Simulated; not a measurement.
## Charge state −1 of V_O (site 2) in B2O3 (Cmc2_1)

One charge state (−1) of a vacancy in B2O3 (Cmc2_1), run in a cell of 80 host atoms with 1 O taken out.

Method: plane-wave PAW DFT, PBEsol and LDA; relaxation and single points of a defect supercell at fixed charge in a uniform background.

## (1) Starting point

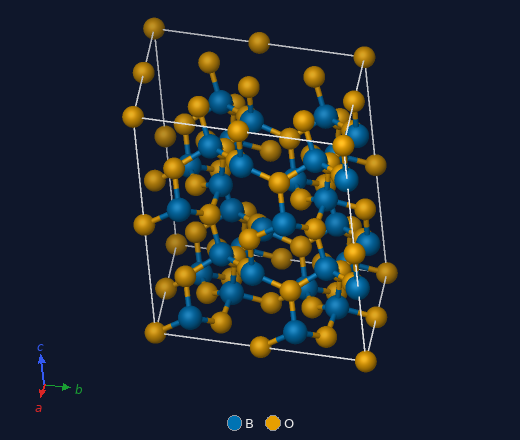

The starting structure, seen slightly off an axis (boron blue, oxygen orange). Bonds to atoms that aren't drawn are left out. Some periodic images of atoms are drawn too.

The cell holds 79 atoms: 32 B and 47 O. Cell: a = 9.090 Å, b = 9.090 Å, c = 8.269 Å, α = 90.0°, β = 90.0°, γ = 61.2°. It derives from B2O3 (space group Cmc2_1). Nearest the centre at fractional (0.540, 0.670, 0.459): B61 at 1.50 Å, B72 at 1.51 Å, B32 at 1.51 Å, O75 at 2.37 Å, O69 at 2.39 Å, O79 at 2.39 Å, O49 at 2.40 Å, O29 at 2.40 Å. The cell carries charge −1.

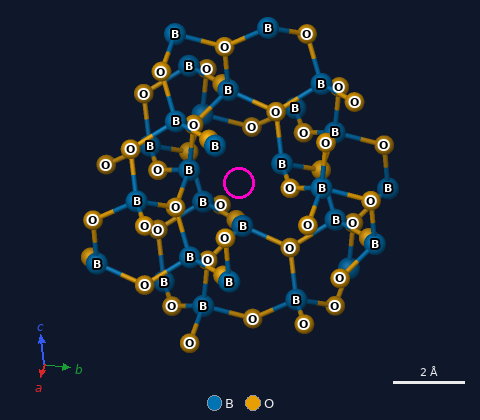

The atoms within 5 Å of the centre. A ring marks the centre wherever it is empty.

As a file:

```xyz
79
Lattice="7.8261 -4.6243 0.0000 7.8261 4.6243 0.0000 0.0000 0.0000 8.2688" Properties=species:S:1:pos:R:3 pbc="T T T"
B     1.2924    0.7344    2.3471
B     6.5338   -0.7344    0.2799
B     1.2924   -0.7344    0.2799
B     6.5338    0.7344    2.3471
O     3.9131   -1.1800    2.0672
O     3.9131    1.1800    0.0000
O     6.1873   -0.6025    1.7307
O     1.6388    0.6025    3.7979
O     6.1873    0.6025    3.7979
O     1.6388   -0.6025    1.7307
B     1.2924    0.7344    6.4815
B     6.5338   -0.7344    4.4143
B     1.2924   -0.7344    4.4143
B     6.5338    0.7344    6.4815
O     3.9131   -1.1800    6.2017
O     3.9131    1.1800    4.1345
O     6.1873   -0.6025    5.8651
O     1.6388    0.6025    7.9323
O     6.1873    0.6025    7.9323
O     1.6388   -0.6025    5.8651
B     5.2055    3.0465    2.3471
B    10.4468    1.5777    0.2799
B     5.2055    1.5777    0.2799
B    10.4468    3.0465    2.3471
O     7.8261    1.1321    2.0672
O     7.8261    3.4922    0.0000
O    10.1004    1.7096    1.7307
O     5.5519    2.9146    3.7979
O    10.1004    2.9146    3.7979
O     5.5519    1.7096    1.7307
B     5.2055    3.0465    6.4815
B    10.4468    1.5777    4.4143
B     5.2055    1.5777    4.4143
B    10.4468    3.0465    6.4815
O     7.8261    1.1321    6.2017
O     7.8261    3.4922    4.1345
O    10.1004    1.7096    5.8651
O     5.5519    2.9146    7.9323
O    10.1004    2.9146    7.9323
O     5.5519    1.7096    5.8651
B     5.2055   -1.5777    2.3471
B    10.4468   -3.0465    0.2799
B     5.2055   -3.0465    0.2799
B    10.4468   -1.5777    2.3471
O     7.8261   -3.4922    2.0672
O     7.8261   -1.1321    0.0000
O    10.1004   -2.9146    1.7307
O     5.5519   -1.7096    3.7979
O    10.1004   -1.7096    3.7979
O     5.5519   -2.9146    1.7307
B     5.2055   -1.5777    6.4815
B    10.4468   -3.0465    4.4143
B     5.2055   -3.0465    4.4143
B    10.4468   -1.5777    6.4815
O     7.8261   -3.4922    6.2017
O     7.8261   -1.1321    4.1345
O    10.1004   -2.9146    5.8651
O     5.5519   -1.7096    7.9323
O    10.1004   -1.7096    7.9323
O     5.5519   -2.9146    5.8651
B     9.1185    0.7344    2.3471
B    14.3599   -0.7344    0.2799
B     9.1185   -0.7344    0.2799
B    14.3599    0.7344    2.3471
O    11.7392   -1.1800    2.0672
O    11.7392    1.1800    0.0000
O    14.0134   -0.6025    1.7307
O    14.0134    0.6025    3.7979
O     9.4650   -0.6025    1.7307
B     9.1185    0.7344    6.4815
B    14.3599   -0.7344    4.4143
B     9.1185   -0.7344    4.4143
B    14.3599    0.7344    6.4815
O    11.7392   -1.1800    6.2017
O    11.7392    1.1800    4.1345
O    14.0134   -0.6025    5.8651
O     9.4650    0.6025    7.9323
O    14.0134    0.6025    7.9323
O     9.4650   -0.6025    5.8651
```

The host's dielectric constants go in as inputs: (3.12, 2.97, 3.02) for the electrons alone, (6.32, 6.24, 6.26) with the ions, computed on the host (DFPT, PBEsol).

The cell's shortest repeat is 8.3 Å.

The total moment is held at 1 μB.

## (2) Relaxing the atoms, PBEsol

Each atom starts 0.05 Å or so off its site in a random direction. Forces are taken at one point at (¼, ¼, ¼). The cell holds 1 electron more than the neutral one, with a uniform background that keeps it neutral on the whole. The electron count is odd, so at least one spin is unpaired; this run locks the moment at 1 μB.

The input, qm1_M1.relax/input.yaml:

```yaml
crystal:
  lattice:
    - [3.91306826, -2.31212515, 0.0]
    - [3.91306826, 2.31212515, 0.0]
    - [0.0, 0.0, 4.13440522]
  atoms:
    - { symbol: B, position: [0.0063255, 0.32394845, 0.567691] }
    - { symbol: B, position: [0.9936745, 0.67605155, 0.067691] }
    - { symbol: B, position: [0.32394845, 0.0063255, 0.067691] }
    - { symbol: B, position: [0.67605155, 0.9936745, 0.567691] }
    - { symbol: O, position: [0.75518604, 0.24481396, 0.50001086] }
    - { symbol: O, position: [0.24481396, 0.75518604, 1.086e-05] }
    - { symbol: O, position: [0.92088681, 0.66030242, 0.41860456] }
    - { symbol: O, position: [0.07911319, 0.33969758, 0.91860456] }
    - { symbol: O, position: [0.66030242, 0.92088681, 0.91860456] }
    - { symbol: O, position: [0.33969758, 0.07911319, 0.41860456] }
  supercell: [2, 2, 2]
  defects: [{ vacancy: 67 }]
total_charge: -1
basis:
  ecutwfc: 420
  xc_grid: 2
hamiltonian:
  xc: pbesol
kpoints:
  mp_grid: { grid: [1, 1, 1], shift: [0.25, 0.25, 0.25] }
magnetization:
  spin_polarized: true
  initial_magnetization: 1
  spin_locking: { lock_magnetization: hard }
scf:
  occupations: { method: fixed }
  max_iter: 80
output:
  forces: true
  charged_corrections: { epsilon: [3.12, 2.97, 3.02], static_epsilon: [6.32, 6.24, 6.26] }
relax:
  f_tol: 0.01
  max_steps: 80
  random_displacement: { amplitude: 0.05, seed: 7653 }
checkpoint:
  write: "../qm1_M1.relax.run"
  compress: false
  write_wavefunctions: true
  write_every: 100000
```

On the command line:

```console
$ dft run input.yaml --threads 2 --pin off --max-ram 3768MiB --backend cpu --events-out ev --progress --plain --runs-dir out
```

Numbers of over 12 decimals in the logs are rounded to 6 here.

What it wrote:

```text
[... repeated set-up lines and file paths are left out, and long positions are rounded to six places ...]
Engine: dft, aarch64-unknown-linux-gnu
Pseudopotentials: kind: paw
Pseudopotential: B, paw, valence charge 3, recommended cutoff 420 eV (normal), B.paw
Pseudopotential: O, paw, valence charge 6, recommended cutoff 420 eV (normal), O.paw
Functional definition: PBEsol
  exchange = pbesol_x
  correlation = pbesol_c
Crystal: 79 atoms, lattice volume = 598.497 Å³
Basis set: ecut = 420 eV, 11727 PW (Γ), exchange–correlation on 128×128×120 points (8 copies of the dense FFT grid, shifted against one another)
Bands: 269, of which v1, the nominal top of the filled ones, is band 190 counted from 1 (189 counted from 0)
Symmetry: 1 space group operations
k-points: 1
Non-local potential: B, projectors of the file, l = 0: 2, l = 1: 2, l = 2: 1
Non-local potential: O, projectors of the file, l = 0: 2, l = 1: 2, l = 2: 1
PAW form: soft (Blöchl's): semilocal exchange-correlation on the pseudo side does not see the compensation charge
PAW frozen core: B, regenerated for the run's functional, and the local potential with it (the file was generated under x = pbe(κ = 0.804, μ = 0.219515), c = pbe(β = 0.066725))
PAW frozen core: O, regenerated for the run's functional, and the local potential with it (the file was generated under x = pbe(κ = 0.804, μ = 0.219515), c = pbe(β = 0.066725))
PAW one-centre angular grid: B, 110 points (default); XC on 64 Gauss nodes
PAW one-centre angular grid: O, 110 points (default); XC on 64 Gauss nodes
Initial density: superposition of atomic densities (chi_scale 0.1, normalization cell, long waves kept (reshape's long-wave potential 0.21 eV rms))
Starting moments: Σ|m| = 1 μB on 79 of 79 sites
Initial wavefunctions: pseudopotential atomic-orbital guess
Functional: x = pbesol(κ = 0.804, μ = 0.123457), c = pbesol(β = 0.046)
SCF iter   1: F=—  HF=-31320.024752 eV  |F-HF|=—  |Δ(HF+E_count)|=         —  Δρ=6.10e-2 (↑6.09e-2 ↓6.10e-2)  dr2=6.98e1  dr2_m=2.12e-1  M=1.000 μB ∫|m|=1.012 μB  β_m=0.30  ethr=3.10e-3  ⟨swp⟩=5.0  Hψ=1754  notcnv=0  defer=150
preconditioner: auto → Resta (q_TF=auto, 2.528 Å⁻¹)  ε∞=3.2  [insulator: Δε(μ)=0.244 eV  Ē_g=19.827 eV  n_scr=162 (ndim 8)  ℏωp=29.5 eV  f_vac=0.007  ε∞_Penn≈3.2]
spin=Collinear: Resta preconditioning applied to the charge; magnetization (m = ρ↑ − ρ↓) channel mixes plain (no charge-response kernel on spin).
SCF iter   2: F=—  HF=-31304.859739 eV  |F-HF|=—  |Δ(HF+E_count)|=    1.52e1  Δρ=3.46e-2 (↑3.46e-2 ↓3.44e-2)  dr2=2.16e1  dr2_m=1.06e-1  M=1.000 μB ∫|m|=1.018 μB  β_m=0.46  ethr=3.10e-3  ⟨swp⟩=2.5  Hψ=882  notcnv=0  defer=152
SCF iter   3: F=—  HF=-31299.478280 eV  |F-HF|=—  |Δ(HF+E_count)|=    5.38e0  Δρ=1.23e-2 (↑1.23e-2 ↓1.22e-2)  dr2=2.03e0  dr2_m=1.06e-2  M=1.000 μB ∫|m|=1.057 μB  β_m=0.65  ethr=3.10e-3  ⟨swp⟩=3.0  Hψ=790  notcnv=0  defer=153
SCF iter   4: F=—  HF=-31299.207762 eV  |F-HF|=—  |Δ(HF+E_count)|=   2.71e-1  Δρ=2.24e-3 (↑2.24e-3 ↓1.66e-3)  dr2=5.95e-2  dr2_m=2.65e-3  M=1.000 μB ∫|m|=1.101 μB  β_m=0.69  ethr=5.35e-4  ⟨swp⟩=4.0  Hψ=951  notcnv=0  defer=151
SCF iter   5: F=—  HF=-31299.226314 eV  |F-HF|=—  |Δ(HF+E_count)|=   1.86e-2  Δρ=8.13e-4 (↑8.13e-4 ↓6.86e-4)  dr2=1.01e-2  dr2_m=2.85e-4  M=1.000 μB ∫|m|=1.110 μB  β_m=0.71  ethr=1.57e-5  ⟨swp⟩=3.0  Hψ=700  notcnv=0  defer=155
SCF iter   6: F=—  HF=-31299.232103 eV  |F-HF|=—  |Δ(HF+E_count)|=   5.79e-3  Δρ=3.62e-4 (↑3.62e-4 ↓2.41e-4)  dr2=1.56e-3  dr2_m=1.32e-4  M=1.000 μB ∫|m|=1.117 μB  β_m=0.72  ethr=2.67e-6  ⟨swp⟩=2.5  Hψ=696  notcnv=0  defer=155
SCF iter   7: F=—  HF=-31299.233413 eV  |F-HF|=—  |Δ(HF+E_count)|=   1.31e-3  Δρ=9.29e-5 (↑9.29e-5 ↓8.11e-5)  dr2=1.25e-4  dr2_m=8.30e-6  M=1.000 μB ∫|m|=1.120 μB  β_m=0.77  ethr=4.11e-7  ⟨swp⟩=3.0  Hψ=1066  notcnv=0  defer=155
SCF iter   8: F=—  HF=-31299.233541 eV  |F-HF|=—  |Δ(HF+E_count)|=   1.27e-4  Δρ=5.74e-5 (↑5.74e-5 ↓3.36e-5)  dr2=3.44e-5  dr2_m=4.57e-6  M=1.000 μB ∫|m|=1.121 μB  β_m=0.80  ethr=3.31e-8  ⟨swp⟩=2.5  Hψ=688  notcnv=0  defer=155
SCF iter   9: F=—  HF=-31299.233553 eV  |F-HF|=—  |Δ(HF+E_count)|=   1.23e-5  Δρ=1.97e-5 (↑1.97e-5 ↓1.72e-5)  dr2=5.19e-6  dr2_m=5.32e-7  M=1.000 μB ∫|m|=1.122 μB  β_m=0.78  ethr=9.08e-9  ⟨swp⟩=2.5  Hψ=690  notcnv=0  defer=155
SCF iter  10: F=—  HF=-31299.233554 eV  |F-HF|=—  |Δ(HF+E_count)|=   1.14e-6  Δρ=8.59e-6 (↑8.59e-6 ↓4.03e-6)  dr2=5.35e-7  dr2_m=1.21e-7  M=1.000 μB ∫|m|=1.122 μB  β_m=0.89  ethr=6.60e-10  ⟨swp⟩=4.0  Hψ=1298  notcnv=0
SCF iter  11: F=—  HF=-31299.233554 eV  |F-HF|=—  |Δ(HF+E_count)|=   2.88e-7  Δρ=3.67e-6 (↑3.67e-6 ↓2.43e-6)  dr2=1.33e-7  dr2_m=1.61e-8  M=1.000 μB ∫|m|=1.122 μB  β_m=0.85  ethr=1.41e-10  ⟨swp⟩=3.5  Hψ=1213  notcnv=0
SCF iter  12: F=-31299.233554 eV  HF=-31299.233554 eV  |F-HF|=9.66e-9  |Δ(HF+E_count)|=   9.68e-9  Δρ=1.47e-6 (↑1.47e-6 ↓8.31e-7)  dr2=2.07e-8  dr2_m=2.74e-9  M=1.000 μB ∫|m|=1.122 μB  ethr=3.51e-11  ⟨swp⟩=3.0  Hψ=936  notcnv=0
SCF 1 converged in 12 iterations: F = -31299.233554 eV  dr2 = 2.07e-8
  greatest PAW one-centre occupation: 0.864 electrons in one spin orbital (limit 2), on the O atom at site 44 (counted from 0), in its partial waves of l = 0
relax step   1: F+E_penalty+E_count = -31299.23355439 eV  Δ(F+E_penalty+E_count) = +0.000e0 eV  max|allowed force component| = 3.800e0 eV/Å  Δτ_max = 0.0000 Å  (12 SCF iters, dr2 threshold 2.50e-6 eV, accepted)
[... the SCF cycles and remarks between the steps are left out from here to the last step ...]
relax step   2: F+E_penalty+E_count = -31301.96190538 eV  Δ(F+E_penalty+E_count) = -2.728e0 eV  max|allowed force component| = 1.816e0 eV/Å  Δτ_max = 0.1952 Å  (6 SCF iters, dr2 threshold 1.00e-4 eV, accepted)
relax step   3: F+E_penalty+E_count = -31303.14197058 eV  Δ(F+E_penalty+E_count) = -1.180e0 eV  max|allowed force component| = 1.177e0 eV/Å  Δτ_max = 0.1955 Å  (6 SCF iters, dr2 threshold 1.00e-4 eV, accepted)
relax step   4: F+E_penalty+E_count = -31303.41664153 eV  Δ(F+E_penalty+E_count) = -2.747e-1 eV  max|allowed force component| = 8.641e-1 eV/Å  Δτ_max = 0.2000 Å  (6 SCF iters, dr2 threshold 1.00e-4 eV, accepted)
relax step   5: F+E_penalty+E_count = -31303.51676208 eV  Δ(F+E_penalty+E_count) = -1.001e-1 eV  max|allowed force component| = 5.209e-1 eV/Å  Δτ_max = 0.0602 Å  (5 SCF iters, dr2 threshold 1.00e-4 eV, accepted)
relax step   6: F+E_penalty+E_count = -31303.42123916 eV  Δ(F+E_penalty+E_count) = +9.552e-2 eV  max|allowed force component| = 6.139e-1 eV/Å  Δτ_max = 0.2000 Å  (6 SCF iters, dr2 threshold 9.86e-5 eV, rejected (line search))
relax step   7: F+E_penalty+E_count = -31303.55371608 eV  Δ(F+E_penalty+E_count) = -3.695e-2 eV  max|allowed force component| = 1.800e-1 eV/Å  Δτ_max = 0.0972 Å  (8 SCF iters, accepted)
relax step   8: F+E_penalty+E_count = -31303.55391494 eV  Δ(F+E_penalty+E_count) = -1.989e-4 eV  max|allowed force component| = 2.680e-1 eV/Å  Δτ_max = 0.0738 Å  (7 SCF iters, dr2 threshold 3.87e-6 eV, accepted)
relax step   9: F+E_penalty+E_count = -31303.56343243 eV  Δ(F+E_penalty+E_count) = -9.517e-3 eV  max|allowed force component| = 1.529e-1 eV/Å  Δτ_max = 0.0453 Å  (6 SCF iters, dr2 threshold 8.57e-6 eV, accepted)
relax step  10: F+E_penalty+E_count = -31303.56551518 eV  Δ(F+E_penalty+E_count) = -2.083e-3 eV  max|allowed force component| = 1.623e-2 eV/Å  Δτ_max = 0.0062 Å  (5 SCF iters, dr2 threshold 7.62e-6 eV, accepted)
relax step  11: F+E_penalty+E_count = -31303.56551530 eV  Δ(F+E_penalty+E_count) = -1.177e-7 eV  max|allowed force component| = 1.620e-2 eV/Å  Δτ_max = 0.0000 Å  (3 SCF iters, accepted)
relax step  12: F+E_penalty+E_count = -31303.56556985 eV  Δ(F+E_penalty+E_count) = -5.455e-5 eV  max|allowed force component| = 1.423e-2 eV/Å  Δτ_max = 0.0041 Å  (5 SCF iters, accepted)
relax step  13: F+E_penalty+E_count = -31303.56549286 eV  Δ(F+E_penalty+E_count) = +7.699e-5 eV  max|allowed force component| = 3.971e-2 eV/Å  Δτ_max = 0.0061 Å  (6 SCF iters, dr2 threshold 1.56e-7 eV, rejected (line search))
SCF iter   1: F=—  HF=-31303.565113 eV  |F-HF|=—  |Δ(HF+E_count)|=         —  Δρ=1.39e-4 (↑1.23e-4 ↓1.39e-4)  dr2=2.45e-4  dr2_m=1.60e-5  M=1.000 μB ∫|m|=1.051 μB  β_m=0.30  ethr=4.95e-7  ⟨swp⟩=5.0  Hψ=1057  notcnv=0  defer=155
SCF iter   2: F=—  HF=-31303.565080 eV  |F-HF|=—  |Δ(HF+E_count)|=   3.31e-5  Δρ=9.51e-5 (↑8.73e-5 ↓9.51e-5)  dr2=1.12e-4  dr2_m=8.00e-6  M=1.000 μB ∫|m|=1.051 μB  β_m=0.61  ethr=6.48e-8  ⟨swp⟩=1.5  Hψ=556  notcnv=0  defer=152
SCF iter   3: F=—  HF=-31303.565059 eV  |F-HF|=—  |Δ(HF+E_count)|=   2.16e-5  Δρ=1.77e-5 (↑1.77e-5 ↓1.74e-5)  dr2=4.62e-6  dr2_m=1.20e-7  M=1.000 μB ∫|m|=1.051 μB  β_m=0.56  ethr=2.96e-8  ⟨swp⟩=2.5  Hψ=659  notcnv=0  defer=150
SCF iter   4: F=—  HF=-31303.565607 eV  |F-HF|=—  |Δ(HF+E_count)|=   5.48e-4  Δρ=5.65e-6 (↑5.65e-6 ↓4.88e-6)  dr2=2.99e-7  dr2_m=2.69e-8  M=1.000 μB ∫|m|=1.051 μB  β_m=0.76  ethr=1.22e-9  ⟨swp⟩=3.0  Hψ=727  notcnv=0  defer=150
iter 5 did not close the SCF: its close was put off for a magnetic moment that had not settled (scf_convergence_deferred on its scf_iter line)
SCF iter   5: F=-31303.565607 eV  HF=-31303.565607 eV  |F-HF|=3.71e-9  |Δ(HF+E_count)|=   4.18e-8  Δρ=1.20e-6 (↑1.20e-6 ↓1.19e-6)  dr2=2.11e-8  dr2_m=1.24e-9  M=1.000 μB ∫|m|=1.051 μB  β_m=0.76  ethr=2.64e-11  ⟨swp⟩=4.0  Hψ=1338  notcnv=0
SCF iter   6: F=-31303.565607 eV  HF=-31303.565607 eV  |F-HF|=7.53e-10  |Δ(HF+E_count)|=   2.79e-9  Δρ=5.04e-7 (↑4.91e-7 ↓5.04e-7)  dr2=3.87e-9  dr2_m=1.46e-10  M=1.000 μB ∫|m|=1.051 μB  ethr=5.57e-12  ⟨swp⟩=1.5  Hψ=1232  notcnv=0
SCF 14 converged in 6 iterations: F = -31303.565607 eV  dr2 = 3.87e-9
relax step  14: F+E_penalty+E_count = -31303.56560703 eV  Δ(F+E_penalty+E_count) = -3.718e-5 eV  max|allowed force component| = 8.672e-3 eV/Å  Δτ_max = 0.0029 Å  (6 SCF iters, accepted)
NSCF: frozen V_eff on 1 k-points
the band table was solved once a step of the walk had ended and its energy, with any forces and stress, was formed, with the checks that follow a solve (2699 applications of the Hamiltonian). They found nothing against the state; [...]
SCF converged after 6 iterations
Stability checked in part: among states of this total moment the steps that led to this state did not find it unstable. No probe was made; neither looks for a lower state of another moment (fixed_total_moment; see scf.lower_state_search)
Magnetization: 1.0000 μB (190.0000 up, 189.0000 down)
Absolute magnetization: 1.0535 μB (∫|ρ↑−ρ↓|, with the PAW one-centre terms)
Spin contamination: 0.0021 ħ² per cell (⟨S²⟩ above its minimum at these occupations)
Per-site moments (μB) at R_I (Å): [(5.7091931821718635e-5, 0.574291), (3.432201587286381e-5, 0.567804), (0.000144066, 0.571818), [... 76 left out ...]
Free energy (F): -31303.565607 eV
Harris-Foulkes:  -31303.565607 eV  (|F-HF|=7.53e-10)
Internal energy: -31303.565607 eV  (E = F + TS)
E sigma→0 (E₀):  -31303.565607 eV
Fermi energy:    9.356634 (↑ 9.356634, ↓ 6.364964) eV
--- Per-component energies (eV) ---
  E_band       = -902.575576
  E_kinetic    = 9925.170563
  E_local      = -19336.323119  (includes V_loc(G=0)·N_el)
  E_nonlocal   = 2643.582239
  E_hartree    = 6651.375913
  E_xc         = -4446.271095
  E_vxc        = -5613.868085  (∫ρ·V_xc dr)
  E_paw        = -9625.795860  (= ΣΔE_a)
  E_vpaw       = -1824.009587  (= ΣTr[D̂ρ^β])
  E_aug_tail   = 0.121202  (compensation charges beyond the density's cutoff)
  E_ewald      = -17117.554731
  E_core_change = 2.129282  (= ΣΔE_core)
  E_smearing   = -0.000000  (= −TS)
  E_closure    = 0.000000  (closes the sum)
  E_deformation_potential = -15.042038  (in the stress; not in F)
  Σ components = -31303.565607   (vs F -31303.565607, Δ=0.00e0)
--- Forces (eV/Å), atoms counted from 1 ---
  atom   1  B      0.00071494    -0.00094387     0.00044746
  atom   2  B     -0.00074974     0.00005721     0.00050356
  [... 24 atoms left out ...]
  atom  27  O      0.00160301     0.00170141    -0.00207343
  [... 1 atom left out ...]
  atom  29  O      0.00016548     0.00108835    -0.00004080
  [... 2 atoms left out ...]
  atom  32  B      0.00426480     0.00355746    -0.00053324
  [... 16 atoms left out ...]
  atom  49  O      0.00118452    -0.00147456     0.00015171
  [... 6 atoms left out ...]
  atom  56  O      0.00313383    -0.00003867     0.00233890
  [... 4 atoms left out ...]
  atom  61  B     -0.00121182     0.00467018    -0.00867223
  [... 7 atoms left out ...]
  atom  69  O     -0.00031637     0.00005179    -0.00163750
  [... 2 atoms left out ...]
  atom  72  B     -0.00225874    -0.00842996     0.00743615
  [... 2 atoms left out ...]
  atom  75  O     -0.00484319    -0.00025516     0.00090269
  [... 3 atoms left out ...]
  atom  79  O      0.00014228     0.00127606     0.00279884
  max |Σ_I F_I| component: 1.59e-5 eV/Å
--- Charged-cell corrections in eV (Makov–Payne, q = -1.000 e, ε = [6.320, 6.240, 6.260]) ---
  F (periodic)     = -31303.565607  (uncorrected; the corrections below are reported, never added to it)
  E_corr1          = +0.389489  (monopole, q²α_M/2ε̄L, of the cell on which ε is isotropic)
  F Makov-Payne    = -31303.176118  (F + E_corr1; no measured alignment; for a localised charge, not one spread in a band: unchecked)
  no potential alignment in this run, which stands beside a crystal: run the host's input off dft write-host-input, and read the two finished runs by dft place-levels (neither reads a slab, a wire or a sheet, whose cell leaves a vacuum)
--- Band table (eV) ---
  k-point 0 ↑: bands = ["-16.2837", "-15.8677", "-15.6717", "-15.4208", [... 261 left out ...] "19.1003", "19.1409", "19.2449", "19.2769"]
  k-point 0 ↓: bands = ["-16.2815", "-15.8597", "-15.6694", "-15.4159", [... 261 left out ...] "19.1212", "19.1576", "19.2628", "19.2987"]
--- Relaxed structure (14 steps of the walk, 12 accepted, 0 SCFs on fresh bases) ---
  F+E_penalty+E_count = -31303.56560703 eV   max|allowed force component| = 8.672e-3 eV/Å
  atoms:
    - { symbol: B, position: [0.008026, 0.159442, 0.284879] }
    - { symbol: B, position: [0.497855, 0.336640, 0.033861] }
    [... 24 atoms left out ...]
    - { symbol: O, position: [0.469101, 0.821883, 0.216358] }
    [... 1 atom left out ...]
    - { symbol: O, position: [0.336305, 0.943718, 0.463200] }
    [... 2 atoms left out ...]
    - { symbol: B, position: [0.509784, 0.820083, 0.544812] }
    [... 16 atoms left out ...]
    - { symbol: O, position: [0.819911, 0.471110, 0.450903] }
    [... 6 atoms left out ...]
    - { symbol: O, position: [0.600085, 0.409027, 0.500512] }
    [... 4 atoms left out ...]
    - { symbol: B, position: [0.521047, 0.641000, 0.291340] }
    [... 7 atoms left out ...]
    - { symbol: O, position: [0.679444, 0.531587, 0.201028] }
    [... 2 atoms left out ...]
    - { symbol: B, position: [0.620339, 0.553954, 0.483430] }
    [... 2 atoms left out ...]
    - { symbol: O, position: [0.623049, 0.875548, 0.501743] }
    [... 3 atoms left out ...]
    - { symbol: O, position: [0.668183, 0.539825, 0.726249] }
```

The job ended after 4.8 min (2 threads of Arm Neoverse V2, shared host; peak memory 2 GiB; 9.5 min of CPU time).

(Part 1 of 3 ends here.)

[Logs are printed without paths, hosts, clocks, repeated set-up lines and the standing remarks that a program may print on its own settings, such as how far it seeks lower states.]

[Hosts, paths, dates, database ids (printed as entryN), source tags and the programs' standing remarks are cut or masked in the printed files.]

[A defect's name tells the site on which it was built; relaxed atoms can leave that site.]

[For some hosts the program warned that the k-mesh of the response run may be too coarse for force constants and the static dielectric constant; such warnings are not shown here.]
